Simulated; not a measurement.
# TiP: what a guessed cell relaxes into

Aim: relax a trial structure of TiP and see where it ends.

Method: DFT PBE, scalar-relativistic, plane waves, PAW.

## 1. The system as given

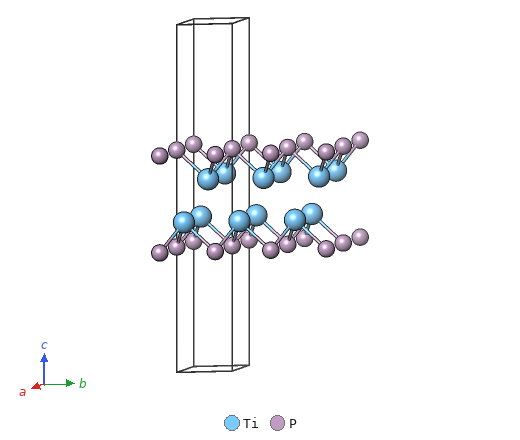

Start, viewed slightly off an axis; titanium blue, phosphorus pink. 2×3×1 cells are drawn. Atoms on the faces are drawn again on the opposite ones.

As a file:

```cif
data_structure
_symmetry_space_group_name_H-M 'P-3m1'
_symmetry_Int_Tables_number 164
_cell_length_a 3.2542
_cell_length_b 3.2542
_cell_length_c 20.0000
_cell_angle_alpha 90.000
_cell_angle_beta 90.000
_cell_angle_gamma 120.000
_cell_volume 183.42
loop_
_atom_site_label
_atom_site_type_symbol
_atom_site_symmetry_multiplicity
_atom_site_Wyckoff_symbol
_atom_site_fract_x
_atom_site_fract_y
_atom_site_fract_z
_atom_site_occupancy
Ti1 Ti 2 d 0.66667 0.33333 0.44126 1
P1 P 2 c 0.00000 0.00000 0.36060 1
```

Recipe of the guess: species swapped into a sheet modelled on a layer of TbBr, with P on the Br sites and Ti on the Tb sites. Lengths come from tabulated atomic sizes and are only a guess.

Only a and b are periodic; c spans vacuum, so the box's volume, pressure and space group aren't properties of the sheet.

## 2. The guess as it stands, on a coarse mesh

Contents of input.yaml:

```yaml
crystal:
  lattice:
    - [3.25416369, 0.0, 0.0]
    - [-1.62708184, 2.8181884, 0.0]
    - [0.0, 0.0, 20.0]
  atoms:
    - { symbol: Ti, position: [0.66666667, 0.33333333, 0.44126397] }
    - { symbol: Ti, position: [0.33333333, 0.66666667, 0.55873603] }
    - { symbol: P, position: [0.0, 0.0, 0.36059737] }
    - { symbol: P, position: [0.0, 0.0, 0.63940263] }
  periodic: [true, true, false]
basis:
  ecutwfc: 420
kpoints:
  mp_grid: { grid: [6, 6, 1] }
hamiltonian:
  xc: pbe
scf:
  occupations: { method: gaussian, width: 0.1 }
  lower_state_search: "off"
output:
  forces: true
  stress: true
  eigenvalues: true
```

The run is started by

```bash
> dft run input.yaml --threads 1 --pin off --max-ram 2048MiB --backend cpu --events-out ev --progress --plain --runs-dir out
```

What it wrote (excerpt; [...] marks lines left out):

```text
Warning: crystal.periodic: the lattice vector that does not repeat stood 0.000° off the slab's normal, 20.000 Å along it as the deck builds it. The run solves the slab on a vector along the normal, 34.952 Å long, with every atom where it was (on the deck's vector they left 14.42 Å outside [...]
Warning: the atoms were moved onto the symmetric positions of the space group found under crystal.symmetry.tolerance 1.0e-5 (fractional; no operation is sought that the atoms, as they stand in a round, miss by more than twice it, and no atom is moved by as much as it), and the run uses [...]
Warning: RAYON_NUM_THREADS=1 ignored (pool sized by the plan → 1); use --threads N
[...]
Pseudopotentials: kind: paw
Pseudopotential: Ti, paw, valence charge 12, recommended cutoff 420 eV (normal), Ti.paw
Pseudopotential: P, paw, valence charge 5, recommended cutoff 420 eV (normal), P.paw
Functional definition: PBE
[...]
Crystal: 4 atoms, lattice volume = 320.541 Å³
[...]
Space group: P-3m1 (ITA 164), of the structure as read, at distance tolerance 6.8e-5 Å
k-points: 7 of 36
[...]
SCF iter   1: F=—  HF=-6510.332603 eV  |F-HF|=—  |Δ(HF+E_count)|=         —  Δρ=5.18e-3  dr2=1.50e-1  ethr=1.77e-3  ⟨swp⟩=9.1  Hψ=976  notcnv=0
[...]
SCF iter   9: F=-6510.314451 eV  HF=-6510.314451 eV  |F-HF|=3.96e-8  |Δ(HF+E_count)|=   8.14e-7  Δρ=1.60e-6  dr2=2.45e-8  ethr=2.94e-10  ⟨swp⟩=9.6  Hψ=814  notcnv=0
[...]
SCF converged after 9 iterations
Free energy (F): -6510.314451 eV
[...]
E sigma→0 (E₀):  -6510.287931 eV
Entropy (-TS):   -0.053040 eV (-13.260 meV/atom)
Fermi energy:    -5.356696 eV
[...]
--- Forces (eV/Å), atoms counted from 1 ---
  atom   1  Ti    -0.00000000     0.00000000    -0.73885804
  atom   2  Ti    -0.00000000    -0.00000000     0.73885804
  atom   3  P     -0.00000000    -0.00000000     0.92266259
  atom   4  P      0.00000000     0.00000000    -0.92266259
[...]
--- 2D stress c σ (N/m, compression-positive) ---
       -2.186606      -0.000000      -0.000000
       -0.000000      -2.186606       0.000000
        0.000000       0.000000       0.000000
  P = ½ c Tr σ = -2.1866 N/m
--- Band table (eV; the first three rows and the last of 7) ---
[... band rows left out ...]
[...]
```

Wall time 8.6 s (1 thread of Arm Neoverse N1, shared host); peak memory 0.48 GiB.

Read-out: largest force 0.92 eV/Å, gap on this mesh none (metal). A guess like this is first relaxed loosely on the coarse mesh.

[end of part 1 of 3]
